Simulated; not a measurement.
# NaPH₂ (triplet): one geometry, many settings at scale of all distances = 1.277

What do other methods and options give for NaPH₂ (triplet) at this geometry, and how long do they take?

Program: an electronic-structure code, Gaussian basis. Level of theory: the settings change from run to run. These are calculated values, not measurements.

40 further runs of the same task are left out: 19 for a known fault of the program, 14 that didn't finish, 7 set aside as unsound or not needed.

**1. The geometry**

The geometry derives from a PBE0/def2-TZVP stationary point (not a proven minimum). All distances are scaled together.

4 atoms, charge 0, spin multiplicity 3.

Atoms are counted from 1 here; the program's logs count them from 0.

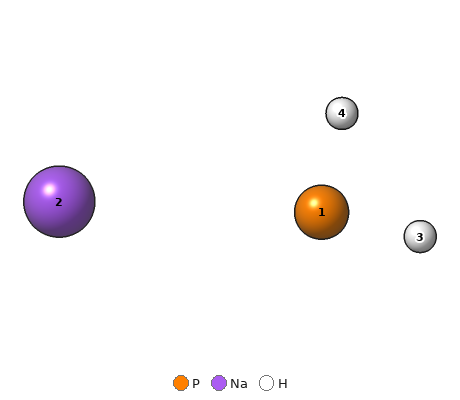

The structure; phosphorus orange, sodium purple, hydrogen white; atoms are numbered from 1 in the order of the file.

**2. CCSDT on ROHF/6-31G**

Input file in.yaml:

```yaml
crystal:
  periodic: [false, false, false]
  atoms:
    - {symbol: P, position_ang: [0.000000, 0.055022, 1.897033]}
    - {symbol: Na, position_ang: [0.000000, -0.017874, -2.814494]}
    - {symbol: H, position_ang: [0.000000, 0.448724, 3.677300]}
    - {symbol: H, position_ang: [0.000000, -1.731871, 2.222165]}
basis:
  gaussian: {orbitals: 6-31G}
magnetization: {spin_polarized: false, initial_magnetization: 2}
correlation: {method: ccsdt, electrons: all}
scf: {lower_state_search: light}
```

Command:

```console
$ dft run in.yaml --threads 1 --pin off --events-out ev --progress --plain --max-ram 2393MiB
```

The log of the run, shortened:

```text
Functional definition: HF
  name "HF"
  cite "Fock, Z. Phys. 61, 126 (1930) doi:10.1007/BF01340294"
  parent pbe
[...]
590 factors; integrals over basis functions are off by at most 1.3e-7 eV
[...]
mean field -13703.31981605 eV, -503.5877147962 hartree, gradient 1.2e-6 eV, S^2 2.000000; 2 other end points of the search recorded, 0 dependent functions left out
[...]
determinant -13703.31981605 eV, -503.5877147962 hartree, with singles and doubles -13705.85954873 eV, -503.6810482507 hartree
determinant -13701.35745304 eV, -503.5155992857 hartree, with singles and doubles -13703.88756949 eV, -503.6085793500 hartree
determinant -13701.34557112 eV, -503.5151626332 hartree, with singles and doubles -13703.87600721 eV, -503.6081544443 hartree
reference -13703.31981605 eV, -503.5877147962 hartree; 15, 13 occupied and 15, 17 virtual orbitals, 590 factors
second order -1.76964514 eV of doubles, -0.01873625 eV of singles
cycle   1  -2.21302287 eV  change   -4.2e-1 eV  update   7.5e-2
[...]
cycle  15  -2.58399853 eV  change    1.8e-6 eV  update   2.0e-6
Total energy: -13705.90381458 eV, -503.6826749905 hartree
```

Wall time 9 s (1 thread of AMD EPYC 9B45, shared host); peak memory 0.36 GiB.

From the report: correlation -2.5840 eV; T1 0.011; largest double amplitude 0.11.

**3. BCCD/6-31G**

Edit in.yaml of step 2 so:

```diff
@@ -9,4 +9,4 @@
   gaussian: {orbitals: 6-31G}
-magnetization: {spin_polarized: false, initial_magnetization: 2}
-correlation: {method: ccsdt, electrons: all}
-scf: {lower_state_search: light}
+magnetization: {spin_polarized: true, initial_magnetization: 2}
+hamiltonian: {xc: {name: r2SCAN}}
+correlation: {method: bccd, electrons: all, diis_vectors: 1}
```

The command is unchanged.

The log of the run, shortened:

```text
Functional definition: r2SCAN
  name "r2SCAN"
  cite "Furness, Kaplan, Ning, Perdew & Sun, J. Phys. Chem. Lett. 11, 8208 (2020) doi:10.1021/acs.jpclett.0c02405"
  cite "Furness, Kaplan, Ning, Perdew & Sun, J. Phys. Chem. Lett. 11, 9248 (2020) doi:10.1021/acs.jpclett.0c03077"
  parent r2scan
[...]
336 factors; integrals over basis functions are off by at most 3.0e-4 eV
[...]
mean field -13731.19224526 eV, -504.6120076769 hartree, gradient 1.7e-6 eV, S^2 2.009848; 2 other end points of the search recorded, 0 dependent functions left out
reference -13703.13997630 eV, -503.5811058072 hartree; 15, 13 occupied and 15, 17 virtual orbitals, 336 factors
second order -1.87419924 eV of doubles, -0.20136722 eV of singles
cycle   1  -2.43784712 eV  change   -3.7e-1 eV  update   6.9e-2
[...]
cycle  16  -2.71938247 eV  change    9.9e-6 eV  update   2.2e-5
Total energy: -13705.85935877 eV, -503.6810412695 hartree
```

It took 2 s on 1 thread of AMD EPYC 9B45, shared host.

From the report: ⟨S²⟩ of the determinant 2.010 (pure triplet: 2.00); correlation -2.7194 eV; largest double amplitude 0.11.

**4. BCCD on UHF/def2-SVP**

Edit in.yaml of step 3 so:

```diff
@@ -8,5 +8,4 @@
 basis:
-  gaussian: {orbitals: 6-31G}
+  gaussian: {orbitals: def2-SVP}
 magnetization: {spin_polarized: true, initial_magnetization: 2}
-hamiltonian: {xc: {name: r2SCAN}}
-correlation: {method: bccd, electrons: all, diis_vectors: 1}
+correlation: {method: bccd, electrons: outside_noble_gas}
```

Same command.

The log of the run, shortened:

```text
Functional definition: HF
  name "HF"
  cite "Fock, Z. Phys. 61, 126 (1930) doi:10.1007/BF01340294"
  parent pbe
[...]
405 factors; integrals over basis functions are off by at most 9.9e-4 eV
[...]
mean field -13700.36775687 eV, -503.4792286222 hartree, gradient 2.9e-6 eV, S^2 2.070727; 9 other end points of the search recorded, 0 dependent functions left out
determinant -13700.36775687 eV, -503.4792286222 hartree, with singles and doubles -13704.25565045 eV, -503.6221060760 hartree
determinant -13698.19226525 eV, -503.3992807799 hartree, with singles and doubles -13702.09576751 eV, -503.5427318419 hartree
determinant -13698.16904138 eV, -503.3984273182 hartree, with singles and doubles -13702.04300050 eV, -503.5407926900 hartree
determinant -13698.14832677 eV, -503.3976660704 hartree, with singles and doubles -13702.05107582 eV, -503.5410894527 hartree
determinant -13697.49595748 eV, -503.3736919411 hartree, with singles and doubles -13701.23846466 eV, -503.5112265433 hartree
10 core orbitals not correlated: weight in the atoms' cores, before any rotation towards them, 1.000 or more for the frozen orbitals, at most 0.000 for the correlated occupied ones
reference -13700.36775687 eV, -503.4792286222 hartree; 5, 3 occupied and 28, 30 virtual orbitals, 405 factors
second order -2.97594582 eV of doubles, -0.00000000 eV of singles
cycle   1  -3.88634879 eV  change    1.5e-3 eV  update   8.4e-3
[...]
cycle  10  -3.88191600 eV  change    7.3e-7 eV  update   5.0e-6
Total energy: -13704.24967287 eV, -503.6218864039 hartree
```

Run time: 1.1 s. Hardware: 1 thread of AMD EPYC 9B45, shared host.

From the report: ⟨S²⟩ of the determinant 2.071 (pure triplet: 2.00); correlation -3.8819 eV; largest double amplitude 0.07.

**5. CCSDT(Q)/B/6-31G**

Edit in.yaml of step 4 so:

```diff
@@ -8,4 +8,6 @@
 basis:
-  gaussian: {orbitals: def2-SVP}
+  gaussian: {orbitals: 6-31G, point_charges: [{charge: -0.50, position_ang: [4.353, 0.539, -0.655]}]}
 magnetization: {spin_polarized: true, initial_magnetization: 2}
-correlation: {method: bccd, electrons: outside_noble_gas}
+hamiltonian: {xc: {name: PBE0}}
+correlation: {method: ccsdt_q_b, electrons: valence}
+output: {forces: true}
```

Launched as before.

The log of the run, shortened:

```text
Functional definition: PBE0
  name "PBE0"
  cite "Adamo & Barone, J. Chem. Phys. 110, 6158 (1999) doi:10.1063/1.478522"
  cite "Perdew, Burke & Ernzerhof, Phys. Rev. Lett. 77, 3865 (1996) doi:10.1103/PhysRevLett.77.3865"
  parent pbe
[...]
590 factors; integrals over basis functions are off by at most 1.3e-7 eV
[...]
mean field -13726.43790112 eV, -504.4372887524 hartree, gradient 9.3e-6 eV, S^2 2.009012; 1 other end points of the search recorded, 0 dependent functions left out
6 core orbitals not correlated: weight in the atoms' cores, before any rotation towards them, 1.000 or more for the frozen orbitals, at most 0.000 for the correlated occupied ones
reference -13703.27900438 eV, -503.5862149950 hartree; 9, 7 occupied and 15, 17 virtual orbitals, 590 factors
second order -1.74632597 eV of doubles, -0.13326216 eV of singles
cycle   1  -2.25926693 eV  change   -3.9e-1 eV  update   7.1e-2
[...]
cycle  17  -2.58376198 eV  change    2.4e-7 eV  update   8.2e-7
perturbative correction -0.00228953 eV, -0.0000841387 hartree
[...]
Total energy: -13705.86505590 eV, -503.6812506351 hartree
Atom 0 at     0.000000     0.055022     1.897033 Å, force    -0.014068    -1.751288     2.610563 eV/Å
Atom 1 at     0.000000    -0.017874    -2.814494 Å, force     0.048490     0.006998     0.032494 eV/Å
Atom 2 at     0.000000     0.448724     3.677300 Å, force     0.008419    -0.589737    -2.282088 eV/Å
Atom 3 at     0.000000    -1.731871     2.222165 Å, force     0.006715     2.342344    -0.341484 eV/Å
Dipole moment:     0.449309     0.059643     0.254863 e Å
```

It took 54 s on 1 thread of AMD EPYC 9B45, shared host; peak memory 1.2 GiB.

From the report: ⟨S²⟩ of the determinant 2.009 (pure triplet: 2.00); correlation -2.5861 eV; T1 0.015; largest double amplitude 0.11. The orbitals are Kohn-Sham ones, so correlation energy and T1 don't compare with those on Hartree-Fock orbitals.

**6. CCSDT(Q)/B/6-31G**

Input file in.yaml:

```yaml
crystal:
  periodic: [false, false, false]
  atoms:
    - {symbol: P, position_ang: [0.000000, 0.055022, 1.897033]}
    - {symbol: Na, position_ang: [0.000000, -0.017874, -2.814494]}
    - {symbol: H, position_ang: [0.000000, 0.448724, 3.677300]}
    - {symbol: H, position_ang: [0.000000, -1.731871, 2.222165]}
basis:
  gaussian: {orbitals: 6-31G}
magnetization: {spin_polarized: false, initial_magnetization: 2}
hamiltonian: {xc: {name: PBE}}
correlation: {method: ccsdt_q_b, electrons: valence}
accuracy: high
scf: {omitted_lower_state_checks: [cluster_reference]}
output: {forces: true}
```

The command is unchanged.

The log of the run, shortened:

```text
Functional definition: PBE
  name "PBE"
  cite "Perdew, Burke & Ernzerhof, Phys. Rev. Lett. 77, 3865 (1996) doi:10.1103/PhysRevLett.77.3865"
  parent pbe
[...]
600 factors; integrals over basis functions are off by at most 4.8e-9 eV
[...]
mean field -13725.34036465 eV, -504.3969550310 hartree, gradient 2.1e-8 eV, S^2 2.000000; 0 other end points of the search recorded, 0 dependent functions left out
6 core orbitals not correlated: weight in the atoms' cores, before any rotation towards them, 1.000 or more for the frozen orbitals, at most 0.000 for the correlated occupied ones
reference -13702.97016483 eV, -503.5748653508 hartree; 9, 7 occupied and 15, 17 virtual orbitals, 600 factors
second order -1.81058420 eV of doubles, -0.26146443 eV of singles
cycle   1  -2.45034746 eV  change   -3.9e-1 eV  update   7.3e-2
[...]
cycle  28  -2.78661315 eV  change  -2.4e-11 eV  update   1.5e-9
perturbative correction -0.00233621 eV, -0.0000858541 hartree
[...]
Total energy: -13705.75911419 eV, -503.6773573494 hartree
Atom 0 at     0.000000     0.055022     1.897033 Å, force    -0.000000    -1.764208     2.652628 eV/Å
Atom 1 at     0.000000    -0.017874    -2.814494 Å, force     0.000000    -0.000016     0.006970 eV/Å
Atom 2 at     0.000000     0.448724     3.677300 Å, force     0.000000    -0.587963    -2.308449 eV/Å
Atom 3 at     0.000000    -1.731871     2.222165 Å, force    -0.000000     2.352187    -0.351149 eV/Å
Dipole moment:    -0.000000    -0.000450     0.088997 e Å
Checks for a lower state left out: cluster_reference
```

It took 66 s on 1 thread of AMD EPYC 9B45, shared host; peak memory 1.9 GiB.

From the report: correlation -2.7889 eV; T1 0.026; largest double amplitude 0.11. The orbitals are Kohn-Sham ones, so correlation energy and T1 don't compare with those on Hartree-Fock orbitals.

**7. The runs in one table**

| level | correlated | functions | energy (eV) | time |
| --- | --- | --- | --- | --- |
| CCSDT on ROHF/6-31G | all | 30 | -13705.9038 | 9 s |
| BCCD/6-31G (on r2SCAN orbitals) | all | 30 | -13705.8594 | 2 s |
| BCCD on UHF/def2-SVP | outside noble gas | 43 | -13704.2497 | 1.1 s |
| CCSDT(Q)/B/6-31G (beside a point charge, on PBE0 orbitals) | valence | 30 | -13705.8651 | 54 s |
| CCSDT(Q)/B/6-31G (on PBE orbitals) | valence | 30 | -13705.7591 | 66 s |

**8. What came out**

| quantity | value |
| --- | --- |
| runs | 5 |
| quickest | BCCD on UHF/def2-SVP, 1.1 s |
| slowest | CCSDT(Q)/B/6-31G (on PBE orbitals), 66 s |

In words: Total energies in different bases, with other cores or another treatment of relativity can't be set against each other. CCSDT(Q)/B/6-31G (on PBE orbitals) took 61 times as long as BCCD on UHF/def2-SVP; the jobs differ in more than the method.
